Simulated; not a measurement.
# Es²⁺: atomic calculation

The Es²⁺ ion in the configuration [Rn] 5f10 6d1 (high spin). Computed at this level: scalar-relativistic Kohn-Sham, PBE, spin-polarised, spherical densities, finite nucleus (the in-house radial solver).

### The input
```
Z 99
configuration [Rn] 5f10 6d1
relativity scalar-relativistic
functional pbe,pbe
spin polarised
nucleus finite rms 5.8505 fm
c 137.035999084
```

Energies in input and log are in hartree, lengths in bohr (the nuclear radius in fm).

### Log
```
1s      1   1.0000       -5108.40826389
2s      1   1.0000        -983.69549558
2p      1   3.0000        -794.62054853
3s      1   1.0000        -254.62261347
3p      1   3.0000        -203.00584075
3d      1   5.0000        -163.12735276
4s      1   1.0000         -68.07362038
4p      1   3.0000         -51.25922285
4d      1   5.0000         -36.07090192
4f      1   7.0000         -20.61662595
5s      1   1.0000         -16.13926263
5p      1   3.0000         -10.77172765
5d      1   5.0000          -5.60115680
5f      1   7.0000          -0.89991808
6s      1   1.0000          -2.84217052
6p      1   3.0000          -1.57343734
6d      1   1.0000          -0.55455030
1s      2   1.0000       -5108.40837776
2s      2   1.0000        -983.69424675
2p      2   3.0000        -794.61936113
3s      2   1.0000        -254.60193793
3p      2   3.0000        -202.98381262
3d      2   5.0000        -163.10973237
4s      2   1.0000         -68.06025411
4p      2   3.0000         -51.24822169
4d      2   5.0000         -36.05847838
4f      2   7.0000         -20.59674300
5s      2   1.0000         -16.07637338
5p      2   3.0000         -10.69187188
5d      2   5.0000          -5.50872831
5f      2   3.0000          -0.80686321
6s      2   1.0000          -2.75587536
6p      2   3.0000          -1.50282541
6d      2   0.0000          -0.50714884
Etot -33793.65082453744
Ekin 41065.76538724666
Encl -86701.10698300421
Eh 12381.199013484525
Exc -539.5082422644173
err 1.5273489364586063e-08
it 16
```

### Orbitals

```tsv
orbital	occupation	energy (eV)	⟨r⟩ (bohr)	outer maximum (bohr)
1s down	1	−139006.9	0.01220	0.00707
1s up	1	−139006.9	0.01220	0.00707
2s up	1	−26767.7	0.05115	0.0430
2s down	1	−26767.7	0.05115	0.0430
2p up	3	−21622.7	0.04873	0.0376
2p down	3	−21622.7	0.04873	0.0376
3s up	1	−6928.6	0.1322	0.122
3s down	1	−6928.1	0.1322	0.122
3p up	3	−5524.1	0.1382	0.127
3p down	3	−5523.5	0.1382	0.127
3d up	5	−4438.9	0.1262	0.104
3d down	5	−4438.4	0.1262	0.104
4s up	1	−1852.4	0.2841	0.271
4s down	1	−1852.0	0.2841	0.271
4p up	3	−1394.8	0.3093	0.294
4p down	3	−1394.5	0.3093	0.294
4d up	5	−981.539	0.3197	0.296
4d down	5	−981.201	0.3197	0.296
4f up	7	−561.007	0.3100	0.254
4f down	7	−560.466	0.3100	0.254
5s up	1	−439.172	0.5782	0.553
5s down	1	−437.460	0.5774	0.553
5p up	3	−293.114	0.6550	0.619
5p down	3	−290.941	0.6539	0.618
5d up	5	−152.415	0.7567	0.691
5d down	5	−149.900	0.7556	0.689
6s up	1	−77.339	1.263	1.16
6s down	1	−74.991	1.268	1.16
6p up	3	−42.815	1.585	1.40
6p down	3	−40.894	1.597	1.41
5f up	7	−24.488	1.097	0.841
5f down	3	−21.956	1.109	0.840
6d up	1	−15.090	2.510	2.03
6d down	0	−13.800	2.557	2.06
```

### Slater integrals of the outer shells (hartree)

```tsv
integral	value
F0(6d,6d)	0.3605
F2(6d,6d)	0.1899
F4(6d,6d)	0.1256
F0(6d,5f)	0.4509
F2(6d,5f)	0.1372
F4(6d,5f)	0.0705
G1(6d,5f)	0.0720
G3(6d,5f)	0.0547
G5(6d,5f)	0.0414
F0(6d,6p)	0.4265
F2(6d,6p)	0.1966
G1(6d,6p)	0.2106
G3(6d,6p)	0.1315
F0(6d,6s)	0.4449
G2(6d,6s)	0.0961
F0(5f,5f)	0.8322
F2(5f,5f)	0.4117
F4(5f,5f)	0.2685
F6(5f,5f)	0.1971
F0(5f,6p)	0.6467
```

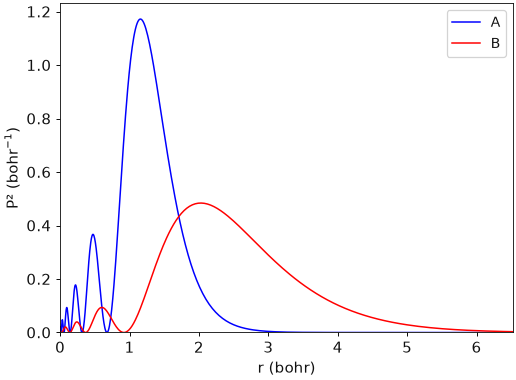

The radial probability densities P² of 6s up and 6d up. A is 6s up; B is 6d up. 6s up: outer maximum at 1.16 bohr, ⟨r⟩ = 1.26 bohr, 5 nodes, eigenvalue −77.3 eV; 6d up: outer maximum at 2.03 bohr, ⟨r⟩ = 2.51 bohr, 3 nodes, eigenvalue −15.1 eV. The innermost lobes are too small to be seen at this scale.

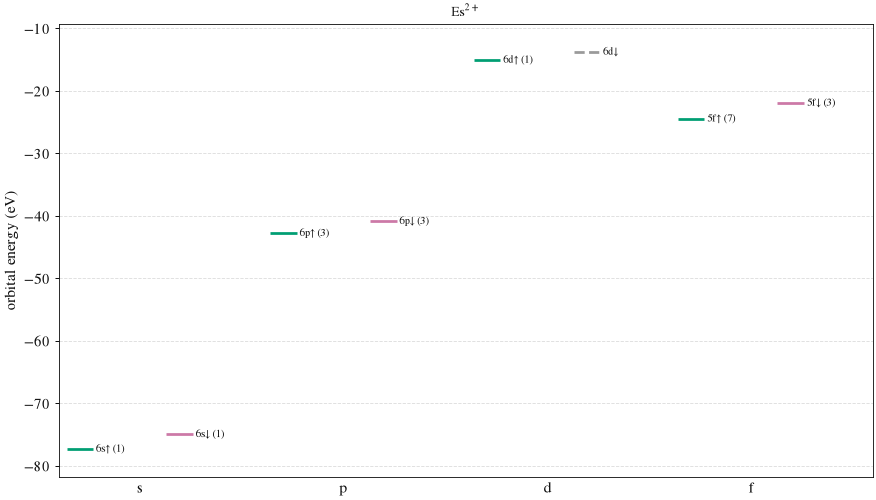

The outer levels are drawn by angular momentum (occupations in brackets, up spins at the left of each column and down spins at the right, empty levels dashed). The highest occupied level is 6d up at −15.1 eV. The highest 5 occupied levels, from the top down, are 6d up (−15.1 eV), 5f down (−22.0 eV), 5f up (−24.5 eV), 6p down (−40.9 eV), 6p up (−42.8 eV). The lowest empty level drawn is 6d down at −13.8 eV. The largest exchange splitting (down less up) among the shells drawn in both spins is that of 5f, 2.53 eV.

### Results in brief

| quantity | value |
| --- | --- |
| outcome | converged |
| total energy | −33793.6508 hartree |
| kinetic energy | 41065.7654 hartree |
| electron–nucleus energy | −86701.1070 hartree |
| Hartree energy | 12381.1990 hartree |
| exchange–correlation energy | −539.508242 hartree |
| radius at density 0.001 e/bohr³ | 3.80 bohr |
| SCF iterations | 16 |
| hardware | 1 CPU thread, shared host |

The run behind this took 0.48 s on one thread (processor not recorded).
